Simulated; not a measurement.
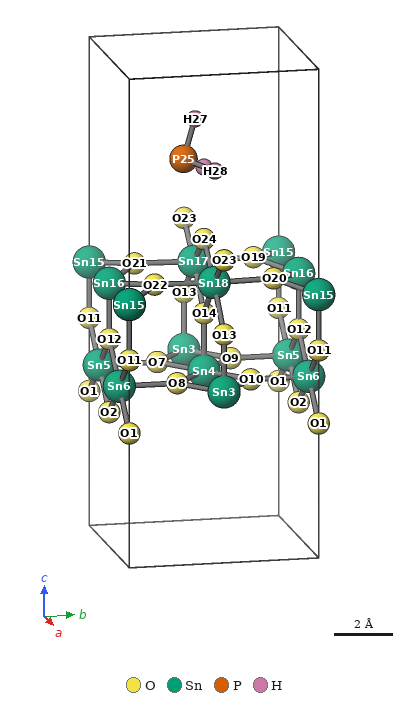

The starting structure (ball-and-stick view of the cell of the calculation, with the vacuum cut short, seen slightly off an axis; atoms are numbered from 1 in the order of the input). An atom can appear more than once, as a periodic image.

# Geometry relaxation of Sn$_{8}$PH$_{3}$O$_{16}$ (part 1 of 5)

System: Sn$_{8}$PH$_{3}$O$_{16}$ (slab, 28 atoms in the cell).
Method: DFT PBE+D3(BJ), scalar-relativistic, plane waves, PAW, no spin polarisation.

The structure derives from an entry of the Crystallography Open Database. The input holds or restrains some coordinates. Forces given for the steps count only the free coordinates. It belongs to a series of runs on one base structure; here: 1 PH3 a cell, tilted, over a top O site. Figures and captions count atoms from 1; the log counts them from 0 in places.

## Input
```yaml
crystal:
  lattice:
    - [6.4600897835, 0.0, 0.0]
    - [0.0, 6.7788694117, 0.0]
    - [0.0, 0.0, 25.9476813034]
  atoms:
    - { symbol: O, position: [0.0, 0.0, 0.3083127122] }
    - { symbol: O, position: [0.5, 0.0, 0.3083127122] }
    - { symbol: Sn, position: [0.0, 0.5, 0.3589404845] }
    - { symbol: Sn, position: [0.5, 0.5, 0.3589404845] }
    - { symbol: Sn, position: [0.25, 0.0, 0.3589404845] }
    - { symbol: Sn, position: [0.75, 0.0, 0.3589404845] }
    - { symbol: O, position: [0.25, 0.3062105612, 0.3589404845] }
    - { symbol: O, position: [0.75, 0.3062105612, 0.3589404845] }
    - { symbol: O, position: [0.25, 0.6937894388, 0.3589404845] }
    - { symbol: O, position: [0.75, 0.6937894388, 0.3589404845] }
    - { symbol: O, position: [0.0, 0.0, 0.4095682568] }
    - { symbol: O, position: [0.5, 0.0, 0.4095682568] }
    - { symbol: O, position: [0.0, 0.5, 0.4384176608] }
    - { symbol: O, position: [0.5, 0.5, 0.4384176608] }
    - { symbol: Sn, position: [0.0, 0.0, 0.4869038289] }
    - { symbol: Sn, position: [0.5, 0.0, 0.4869038289] }
    - { symbol: Sn, position: [0.25, 0.5, 0.4957100851] }
    - { symbol: Sn, position: [0.75, 0.5, 0.4957100851] }
    - { symbol: O, position: [0.25, 0.8141517317, 0.4972323167] }
    - { symbol: O, position: [0.75, 0.8141517317, 0.4972323167] }
    - { symbol: O, position: [0.25, 0.1858482683, 0.4972323167] }
    - { symbol: O, position: [0.75, 0.1858482683, 0.4972323167] }
    - { symbol: O, position: [0.0, 0.5, 0.541285579] }
    - { symbol: O, position: [0.5, 0.5, 0.541285579] }
    - { symbol: P, position: [0.6466658478, 0.3608699851, 0.6630151456] }
    - { symbol: H, position: [0.5, 0.5, 0.6411018196] }
    - { symbol: H, position: [0.6132483787, 0.4281684051, 0.7155169466] }
    - { symbol: H, position: [0.8235654187, 0.4893941559, 0.654794758] }
basis:
  ecutwfc: 420
kpoints:
  mp_grid: { grid: [3, 2, 1] }
hamiltonian:
  xc: pbe
  dispersion: d3bj
scf:
  occupations: { method: gaussian, width: 0.05 }
output:
  forces: true
  eigenvalues: true
  write_density: true
  write_potential: true
  elf: true
  volumetric_format: npy
relax:
  adjacent_minimum: "off"
  f_tol: 0.04
  max_steps: 100
  constraints: [{ sites: [0, 1, 2, 3, 4, 5, 6, 7, 8, 9, 10, 11] }]
efield:
  axis: 3
  dipole_correction: true
  ramp_width: 0.04
```

Hardware: 4 threads of Arm Neoverse V2, 24 GiB of memory available, shared host.

Launched with:
```bash
dft run input.yaml --threads 4 --pin off --max-ram 10240MiB --backend cpu --events-out ev --progress --plain --runs-dir out
```

## Log
```
Engine: dft, aarch64-unknown-linux-gnu
Pseudopotentials: kind: paw
Pseudopotential: O, paw, valence charge 6, recommended cutoff 420 eV (normal), O.paw
Pseudopotential: Sn, paw, valence charge 14, recommended cutoff 420 eV (normal), Sn.paw
Pseudopotential: P, paw, valence charge 5, recommended cutoff 420 eV (normal), P.paw
Pseudopotential: H, paw, valence charge 1, recommended cutoff 420 eV (normal), H.paw
Functional definition: PBE
  parameter kappa = 0.804
  parameter beta = 0.06672455060314922
  exchange = pbe_x(kappa = kappa, mu = beta*pi^2/3)
  correlation = pbe_c(beta = beta)
Crystal: 28 atoms, lattice volume = 1136.304 Å³
Basis set: ecut = 420 eV, 22261 PW (Γ), exchange–correlation on 90×96×360 points (8 copies of the dense FFT grid, shifted against one another)
Bands: 136, of which v1, the nominal top of the filled ones, is band 108 counted from 1 (107 counted from 0)
Symmetry: 1 space group operations
Space group: P1 (ITA 1), of the structure as read, at distance tolerance 1.0e-4 Å
k-points: 4 of 6 (time reversal used)
Non-local potential: O, projectors of the file, l = 0: 2, l = 1: 2, l = 2: 1
Non-local potential: Sn, projectors of the file, l = 0: 2, l = 1: 2, l = 2: 2, l = 3: 2
Non-local potential: P, projectors of the file, l = 0: 2, l = 1: 2, l = 2: 2
Non-local potential: H, projectors of the file, l = 0: 2, l = 1: 1
PAW form: soft (Blöchl's): semilocal exchange-correlation on the pseudo side does not see the compensation charge
PAW one-centre angular grid: O, 110 points (default); XC on 64 Gauss nodes
PAW one-centre angular grid: Sn, 590 points (default); XC on 64 Gauss nodes
PAW one-centre angular grid: P, 110 points (default); XC on 64 Gauss nodes
PAW one-centre angular grid: H, 110 points (default); XC on 64 Gauss nodes
Initial density: superposition of atomic densities (neutral atoms: chi_scale 0, normalization atom), corrected by the library's trained network
Initial wavefunctions: pseudopotential atomic-orbital guess
Functional: x = pbe(κ = 0.804, μ = 0.2195149727645171), c = pbe(β = 0.06672455060314922)
SCF iter   1: F=—  HF=-58072.694141 eV  |F-HF|=—  |Δ(HF+E_count)|=         —  Δρ=3.43e-3  dr2=4.71e-1  ethr=1.77e-3  p=0.355 e·Å  D=5.65e-2 V/Å  ΔV_dip=-1.47 eV  dr2_dipole=6.69e-2  V_vac-E_F(+/−)=5.11/6.57 eV  ⟨swp⟩=7.0  Hψ=2365  notcnv=0  defer=64
efield: sawtooth ramp at fractional position 0.9919 (placed from the atoms, in the widest stretch of the axis that holds none; the zero of the levels goes with the place), width 0.0400; the density the first Hamiltonian is built on has a dipole p = 0.355 e·Å; the dipole correction subtracts the counter field D = 5.65e-2 V/Å, which shifts the + side's vacuum level by -1.47 eV against the − side's; the planar-averaged density in the ramp window peaks in size at 5.6e-6 e/Å³
preconditioner: auto → Resta (q_TF=auto, 2.069 Å⁻¹)  ε∞=1.9  [insulator: Δε(μ)=0.579 eV  Ē_g=17.489 eV  σ=0.050 eV  W_gap=1.00  n_scr=152 (ndim 8)  ℏωp=16.2 eV  f_vac=0.655  D(μ)=0.00/eV (n_scr^D=0)  ε∞_Penn≈1.9  vacuum switching on, ρ_ref=2.2e-2 e/Å³]
SCF iter   2: F=—  HF=-58072.586561 eV  |F-HF|=—  |Δ(HF+E_count)|=   1.08e-1  Δρ=4.33e-3  dr2=2.47e-1  ethr=2.18e-4  p=0.034 e·Å  D=5.35e-3 V/Å  ΔV_dip=-0.14 eV  dr2_dipole=1.03e-3  V_vac-E_F(+/−)=6.34/6.48 eV  ⟨swp⟩=3.2  Hψ=880  notcnv=0  defer=88
SCF iter   3: F=—  HF=-58072.553127 eV  |F-HF|=—  |Δ(HF+E_count)|=   3.34e-2  Δρ=1.96e-3  dr2=6.96e-2  ethr=1.14e-4  p=0.007 e·Å  D=1.14e-3 V/Å  ΔV_dip=-0.03 eV  dr2_dipole=4.86e-5  V_vac-E_F(+/−)=6.41/6.44 eV  ⟨swp⟩=2.2  Hψ=746  notcnv=0  defer=88
SCF iter   4: F=—  HF=-58072.541469 eV  |F-HF|=—  |Δ(HF+E_count)|=   1.17e-2  Δρ=7.55e-4  dr2=9.41e-3  ethr=3.22e-5  p=-0.006 e·Å  D=-1.02e-3 V/Å  ΔV_dip=0.03 eV  dr2_dipole=2.01e-3  V_vac-E_F(+/−)=6.47/6.45 eV  ⟨swp⟩=2.5  Hψ=740  notcnv=0  defer=87
SCF iter   5: F=—  HF=-58072.550217 eV  |F-HF|=—  |Δ(HF+E_count)|=   8.75e-3  Δρ=2.16e-3  dr2=4.36e-1  ethr=4.36e-6  p=-0.050 e·Å  D=-7.97e-3 V/Å  ΔV_dip=0.21 eV  dr2_dipole=1.91e-1  V_vac-E_F(+/−)=6.55/6.34 eV  ⟨swp⟩=2.0  Hψ=731  notcnv=0  defer=87
SCF iter   6: F=—  HF=-58072.544016 eV  |F-HF|=—  |Δ(HF+E_count)|=   6.20e-3  Δρ=4.68e-4  dr2=1.01e-2  ethr=4.36e-6  p=0.018 e·Å  D=2.88e-3 V/Å  ΔV_dip=-0.07 eV  dr2_dipole=3.43e-3  V_vac-E_F(+/−)=6.45/6.52 eV  ⟨swp⟩=2.0  Hψ=792  notcnv=0  defer=87
SCF iter   7: F=—  HF=-58072.542110 eV  |F-HF|=—  |Δ(HF+E_count)|=   1.91e-3  Δρ=2.76e-4  dr2=6.45e-3  ethr=4.36e-6  p=0.002 e·Å  D=3.35e-4 V/Å  ΔV_dip=-0.01 eV  dr2_dipole=2.76e-3  V_vac-E_F(+/−)=6.48/6.49 eV  ⟨swp⟩=1.8  Hψ=531  notcnv=0  defer=87
SCF iter   8: F=—  HF=-58072.541192 eV  |F-HF|=—  |Δ(HF+E_count)|=   9.18e-4  Δρ=2.03e-4  dr2=3.81e-3  ethr=2.99e-6  p=-0.010 e·Å  D=-1.53e-3 V/Å  ΔV_dip=0.04 eV  dr2_dipole=1.63e-3  V_vac-E_F(+/−)=6.51/6.47 eV  ⟨swp⟩=1.0  Hψ=457  notcnv=0  defer=87
SCF iter   9: F=—  HF=-58072.540779 eV  |F-HF|=—  |Δ(HF+E_count)|=   4.13e-4  Δρ=1.31e-4  dr2=1.64e-3  ethr=1.77e-6  p=-0.016 e·Å  D=-2.55e-3 V/Å  ΔV_dip=0.07 eV  dr2_dipole=7.02e-4  V_vac-E_F(+/−)=6.52/6.45 eV  ⟨swp⟩=1.0  Hψ=457  notcnv=0  defer=87
SCF iter  10: F=—  HF=-58072.540610 eV  |F-HF|=—  |Δ(HF+E_count)|=   1.69e-4  Δρ=4.98e-5  dr2=2.14e-4  ethr=7.61e-7  p=-0.021 e·Å  D=-3.27e-3 V/Å  ΔV_dip=0.08 eV  dr2_dipole=9.11e-5  V_vac-E_F(+/−)=6.53/6.44 eV  ⟨swp⟩=1.0  Hψ=457  notcnv=0  defer=87
SCF iter  11: F=-58072.540575 eV  HF=-58072.540593 eV  |F-HF|=1.77e-5  |Δ(HF+E_count)|=   1.77e-5  Δρ=1.45e-5  dr2=1.35e-5  ethr=1.85e-8  p=-0.023 e·Å  D=-3.64e-3 V/Å  ΔV_dip=0.09 eV  dr2_dipole=5.82e-6  V_vac-E_F(+/−)=6.53/6.43 eV  ⟨swp⟩=29.5  Hψ=7063  notcnv=0
SCF 1 converged in 11 iterations: F = -58072.540575 eV  dr2 = 1.35e-5
  greatest PAW one-centre occupation: 0.996 electrons in one spin orbital (limit 2), on the Sn atom at site 15 (counted from 0), in its partial waves of l = 2
relax step   1: F+E_penalty+E_count = -58072.54057481 eV  Δ(F+E_penalty+E_count) = +0.000e0 eV  max|allowed force component| = 6.469e-1 eV/Å  Δτ_max = 0.0000 Å  (11 SCF iters, dr2 threshold 4.00e-5 eV, accepted)
Initial density: handed on by an earlier stage of this run
Initial wavefunctions: those handed on with the density
iter 1 solved again at ethr=6.45e-5 eV; its pass at ethr=3.10e-3 eV (dr2=1.39e-1 eV) is discarded
SCF iter   1: F=—  HF=-58072.588756 eV  |F-HF|=—  |Δ(HF+E_count)|=         —  Δρ=4.51e-3  dr2=1.46e-1  ethr=6.45e-5  p=-0.023 e·Å  D=-3.64e-3 V/Å  ΔV_dip=0.09 eV  dr2_dipole=4.51e-4  V_vac-E_F(+/−)=6.57/6.48 eV  ⟨swp⟩=2.0  Hψ=1740  notcnv=0  defer=80
efield: sawtooth ramp at fractional position 0.9919 (handed on by an earlier solve), width 0.0400; the density the first Hamiltonian is built on has a dipole p = -0.023 e·Å; the dipole correction subtracts the counter field D = -3.64e-3 V/Å, which shifts the + side's vacuum level by +0.09 eV against the − side's; the planar-averaged density in the ramp window peaks in size at 2.8e-6 e/Å³
preconditioner: auto → Resta (q_TF=auto, 2.069 Å⁻¹)  ε∞=1.8  [insulator: Δε(μ)=0.204 eV  Ē_g=17.875 eV  σ=0.050 eV  W_gap=1.00  n_scr=152 (ndim 8)  ℏωp=16.2 eV  f_vac=0.656  D(μ)=0.19/eV (n_scr^D=0)  ε∞_Penn≈1.8  vacuum switching on, ρ_ref=2.3e-2 e/Å³]
SCF iter   2: F=—  HF=-58072.575388 eV  |F-HF|=—  |Δ(HF+E_count)|=   1.34e-2  Δρ=3.13e-3  dr2=4.74e-1  ethr=6.45e-5  p=-0.041 e·Å  D=-6.49e-3 V/Å  ΔV_dip=0.17 eV  dr2_dipole=1.88e-1  V_vac-E_F(+/−)=6.50/6.33 eV  ⟨swp⟩=2.0  Hψ=664  notcnv=0  defer=80  recentre
preconditioner: auto → LDOS  [insulator: Δε(μ)=0.629 eV  Ē_g=17.892 eV  σ=0.050 eV  W_gap=0.63  n_scr=152 (ndim 8)  ℏωp=16.2 eV  f_vac=0.656  D(μ)=12.77/eV (n_scr^D=58)  ε∞_Penn≈1.8  β→1.0]
SCF iter   3: F=—  HF=-58072.566359 eV  |F-HF|=—  |Δ(HF+E_count)|=   9.03e-3  Δρ=2.01e-3  dr2=2.83e-2  ethr=6.45e-5  p=-0.028 e·Å  D=-4.45e-3 V/Å  ΔV_dip=0.12 eV  dr2_dipole=4.47e-5  V_vac-E_F(+/−)=6.56/6.44 eV  ⟨swp⟩=2.0  Hψ=689  notcnv=0  defer=80
SCF iter   4: F=—  HF=-58072.563729 eV  |F-HF|=—  |Δ(HF+E_count)|=   2.63e-3  Δρ=3.47e-4  dr2=1.80e-3  ethr=1.31e-5  p=-0.039 e·Å  D=-6.26e-3 V/Å  ΔV_dip=0.16 eV  dr2_dipole=3.13e-4  V_vac-E_F(+/−)=6.59/6.42 eV  ⟨swp⟩=2.0  Hψ=664  notcnv=0  defer=80
SCF iter   5: F=—  HF=-58072.563559 eV  |F-HF|=—  |Δ(HF+E_count)|=   1.70e-4  Δρ=1.85e-4  dr2=6.98e-4  ethr=8.34e-7  p=-0.036 e·Å  D=-5.79e-3 V/Å  ΔV_dip=0.15 eV  dr2_dipole=1.81e-4  V_vac-E_F(+/−)=6.58/6.43 eV  ⟨swp⟩=3.0  Hψ=670  notcnv=0  defer=80
SCF iter   6: F=—  HF=-58072.563735 eV  |F-HF|=—  |Δ(HF+E_count)|=   1.76e-4  Δρ=2.66e-4  dr2=8.45e-4  ethr=3.23e-7  p=-0.034 e·Å  D=-5.36e-3 V/Å  ΔV_dip=0.14 eV  dr2_dipole=1.73e-5  V_vac-E_F(+/−)=6.57/6.43 eV  ⟨swp⟩=2.5  Hψ=735  notcnv=0  defer=80
SCF iter   7: F=—  HF=-58072.563580 eV  |F-HF|=—  |Δ(HF+E_count)|=   1.55e-4  Δρ=3.99e-5  dr2=2.31e-5  ethr=3.23e-7  p=-0.033 e·Å  D=-5.26e-3 V/Å  ΔV_dip=0.14 eV  dr2_dipole=3.99e-7  V_vac-E_F(+/−)=6.57/6.43 eV  ⟨swp⟩=2.0  Hψ=700  notcnv=0  defer=80
SCF iter   8: F=-58072.563590 eV  HF=-58072.563596 eV  |F-HF|=6.05e-6  |Δ(HF+E_count)|=   1.57e-5  Δρ=2.32e-5  dr2=1.05e-5  ethr=1.07e-8  p=-0.032 e·Å  D=-5.07e-3 V/Å  ΔV_dip=0.13 eV  dr2_dipole=3.50e-7  V_vac-E_F(+/−)=6.56/6.43 eV  ⟨swp⟩=25.0  Hψ=6522  notcnv=0
SCF 2 converged in 8 iterations: F = -58072.563590 eV  dr2 = 1.05e-5
  greatest PAW one-centre occupation: 0.996 electrons in one spin orbital (limit 2), on the Sn atom at site 14 (counted from 0), in its partial waves of l = 2
relax step   2: F+E_penalty+E_count = -58072.56359001 eV  Δ(F+E_penalty+E_count) = -2.302e-2 eV  max|allowed force component| = 3.179e-1 eV/Å  Δτ_max = 0.1484 Å  (8 SCF iters, dr2 threshold 2.62e-5 eV, accepted)
[... from here on the SCF iterations and repeated set-up lines of each step are left out, up to the last step ...]
SCF 3 converged in 11 iterations: F = -58072.576266 eV  dr2 = 2.12e-6
relax step   3: F+E_penalty+E_count = -58072.57626567 eV  Δ(F+E_penalty+E_count) = -1.268e-2 eV  max|allowed force component| = 1.005e-1 eV/Å  Δτ_max = 0.1949 Å  (11 SCF iters, dr2 threshold 6.32e-6 eV, accepted)
SCF 4 converged in 10 iterations: F = -58072.592082 eV  dr2 = 8.65e-8
relax step   4: F+E_penalty+E_count = -58072.59208245 eV  Δ(F+E_penalty+E_count) = -1.582e-2 eV  max|allowed force component| = 1.013e-1 eV/Å  Δτ_max = 0.1937 Å  (10 SCF iters, accepted)
SCF 5 converged in 13 iterations: F = -58072.610248 eV  dr2 = 1.73e-8
relax step   5: F+E_penalty+E_count = -58072.61024779 eV  Δ(F+E_penalty+E_count) = -1.817e-2 eV  max|allowed force component| = 1.415e-1 eV/Å  Δτ_max = 0.1931 Å  (13 SCF iters, accepted)
SCF 6 converged in 9 iterations: F = -58072.630170 eV  dr2 = 6.60e-6
relax step   6: F+E_penalty+E_count = -58072.63016986 eV  Δ(F+E_penalty+E_count) = -1.992e-2 eV  max|allowed force component| = 2.591e-1 eV/Å  Δτ_max = 0.1959 Å  (9 SCF iters, dr2 threshold 2.00e-5 eV, accepted)
SCF 7 converged in 8 iterations: F = -58072.653482 eV  dr2 = 2.04e-5
relax step   7: F+E_penalty+E_count = -58072.65348163 eV  Δ(F+E_penalty+E_count) = -2.331e-2 eV  max|allowed force component| = 2.508e-1 eV/Å  Δτ_max = 0.1972 Å  (8 SCF iters, dr2 threshold 6.71e-5 eV, accepted)
SCF 8 converged in 8 iterations: F = -58072.678282 eV  dr2 = 1.12e-5
relax step   8: F+E_penalty+E_count = -58072.67828164 eV  Δ(F+E_penalty+E_count) = -2.480e-2 eV  max|allowed force component| = 1.627e-1 eV/Å  Δτ_max = 0.1987 Å  (8 SCF iters, dr2 threshold 5.90e-5 eV, accepted)
SCF 9 converged in 8 iterations: F = -58072.701910 eV  dr2 = 1.12e-6
relax step   9: F+E_penalty+E_count = -58072.70190976 eV  Δ(F+E_penalty+E_count) = -2.363e-2 eV  max|allowed force component| = 1.054e-1 eV/Å  Δτ_max = 0.1915 Å  (8 SCF iters, dr2 threshold 1.11e-5 eV, accepted)
SCF 10 converged in 8 iterations: F = -58072.727277 eV  dr2 = 6.49e-7
relax step  10: F+E_penalty+E_count = -58072.72727748 eV  Δ(F+E_penalty+E_count) = -2.537e-2 eV  max|allowed force component| = 1.260e-1 eV/Å  Δτ_max = 0.1974 Å  (8 SCF iters, dr2 threshold 4.66e-6 eV, accepted)
SCF 11 converged in 7 iterations: F = -58072.757873 eV  dr2 = 5.86e-6
relax step  11: F+E_penalty+E_count = -58072.75787259 eV  Δ(F+E_penalty+E_count) = -3.060e-2 eV  max|allowed force component| = 1.240e-1 eV/Å  Δτ_max = 0.1978 Å  (7 SCF iters, dr2 threshold 6.67e-6 eV, accepted)
SCF 12 converged in 7 iterations: F = -58072.794421 eV  dr2 = 6.29e-6
relax step  12: F+E_penalty+E_count = -58072.79442065 eV  Δ(F+E_penalty+E_count) = -3.655e-2 eV  max|allowed force component| = 1.446e-1 eV/Å  Δτ_max = 0.1978 Å  (7 SCF iters, dr2 threshold 1.49e-5 eV, accepted)
SCF 13 converged in 7 iterations: F = -58072.838215 eV  dr2 = 7.41e-6
relax step  13: F+E_penalty+E_count = -58072.83821526 eV  Δ(F+E_penalty+E_count) = -4.379e-2 eV  max|allowed force component| = 1.612e-1 eV/Å  Δτ_max = 0.1966 Å  (7 SCF iters, dr2 threshold 2.02e-5 eV, accepted)
SCF 14 converged in 7 iterations: F = -58072.889454 eV  dr2 = 8.58e-6
relax step  14: F+E_penalty+E_count = -58072.88945383 eV  Δ(F+E_penalty+E_count) = -5.124e-2 eV  max|allowed force component| = 1.760e-1 eV/Å  Δτ_max = 0.1950 Å  (7 SCF iters, dr2 threshold 2.60e-5 eV, accepted)
SCF 15 converged in 7 iterations: F = -58072.948879 eV  dr2 = 9.56e-6
relax step  15: F+E_penalty+E_count = -58072.94887912 eV  Δ(F+E_penalty+E_count) = -5.943e-2 eV  max|allowed force component| = 1.914e-1 eV/Å  Δτ_max = 0.1951 Å  (7 SCF iters, dr2 threshold 3.10e-5 eV, accepted)
SCF 16 converged in 6 iterations: F = -58073.015846 eV  dr2 = 3.59e-5
relax step  16: F+E_penalty+E_count = -58073.01584572 eV  Δ(F+E_penalty+E_count) = -6.697e-2 eV  max|allowed force component| = 2.068e-1 eV/Å  Δτ_max = 0.1951 Å  (6 SCF iters, dr2 threshold 3.66e-5 eV, accepted)
SCF 17 converged in 6 iterations: F = -58073.087021 eV  dr2 = 3.79e-5
relax step  17: F+E_penalty+E_count = -58073.08702097 eV  Δ(F+E_penalty+E_count) = -7.118e-2 eV  max|allowed force component| = 2.191e-1 eV/Å  Δτ_max = 0.1918 Å  (6 SCF iters, dr2 threshold 4.28e-5 eV, accepted)
SCF 18 converged in 6 iterations: F = -58073.159677 eV  dr2 = 3.92e-5
relax step  18: F+E_penalty+E_count = -58073.15967710 eV  Δ(F+E_penalty+E_count) = -7.266e-2 eV  max|allowed force component| = 2.277e-1 eV/Å  Δτ_max = 0.1922 Å  (6 SCF iters, dr2 threshold 4.80e-5 eV, accepted)
SCF 19 converged in 7 iterations: F = -58073.233902 eV  dr2 = 1.45e-5
relax step  19: F+E_penalty+E_count = -58073.23390175 eV  Δ(F+E_penalty+E_count) = -7.422e-2 eV  max|allowed force component| = 1.668e-1 eV/Å  Δτ_max = 0.1958 Å  (7 SCF iters, dr2 threshold 5.18e-5 eV, accepted)
SCF 20 converged in 7 iterations: F = -58073.285712 eV  dr2 = 1.37e-5
relax step  20: F+E_penalty+E_count = -58073.28571249 eV  Δ(F+E_penalty+E_count) = -5.181e-2 eV  max|allowed force component| = 1.943e-1 eV/Å  Δτ_max = 0.1952 Å  (7 SCF iters, dr2 threshold 1.49e-5 eV, accepted)
SCF 21 converged in 7 iterations: F = -58073.316620 eV  dr2 = 1.08e-5
relax step  21: F+E_penalty+E_count = -58073.31662042 eV  Δ(F+E_penalty+E_count) = -3.091e-2 eV  max|allowed force component| = 3.918e-1 eV/Å  Δτ_max = 0.1951 Å  (7 SCF iters, dr2 threshold 2.03e-5 eV, accepted)
SCF 22 converged in 7 iterations: F = -58073.351213 eV  dr2 = 2.10e-5
relax step  22: F+E_penalty+E_count = -58073.35121339 eV  Δ(F+E_penalty+E_count) = -3.459e-2 eV  max|allowed force component| = 1.632e-1 eV/Å  Δτ_max = 0.2000 Å  (7 SCF iters, dr2 threshold 1.00e-4 eV, accepted)
SCF 23 converged in 8 iterations: F = -58073.370301 eV  dr2 = 7.41e-7
relax step  23: F+E_penalty+E_count = -58073.37030062 eV  Δ(F+E_penalty+E_count) = -1.909e-2 eV  max|allowed force component| = 1.100e-1 eV/Å  Δτ_max = 0.1945 Å  (8 SCF iters, dr2 threshold 4.62e-6 eV, accepted)
SCF 24 converged in 10 iterations: F = -58073.374508 eV  dr2 = 6.26e-8
relax step  24: F+E_penalty+E_count = -58073.37450834 eV  Δ(F+E_penalty+E_count) = -4.208e-3 eV  max|allowed force component| = 1.269e-1 eV/Å  Δτ_max = 0.1621 Å  (10 SCF iters, dr2 threshold 2.10e-6 eV, accepted)
SCF 25 converged in 7 iterations: F = -58073.377561 eV  dr2 = 3.60e-6
relax step  25: F+E_penalty+E_count = -58073.37756102 eV  Δ(F+E_penalty+E_count) = -3.053e-3 eV  max|allowed force component| = 8.371e-2 eV/Å  Δτ_max = 0.1467 Å  (7 SCF iters, dr2 threshold 7.32e-6 eV, accepted)
SCF 26 converged in 6 iterations: F = -58073.379123 eV  dr2 = 1.66e-6
```

Run time: the PBE+D3(BJ) relaxation behind this (28 atoms in its input) took 13 min on 4 threads of Arm Neoverse V2. The machine was shared, and the program was a development build.
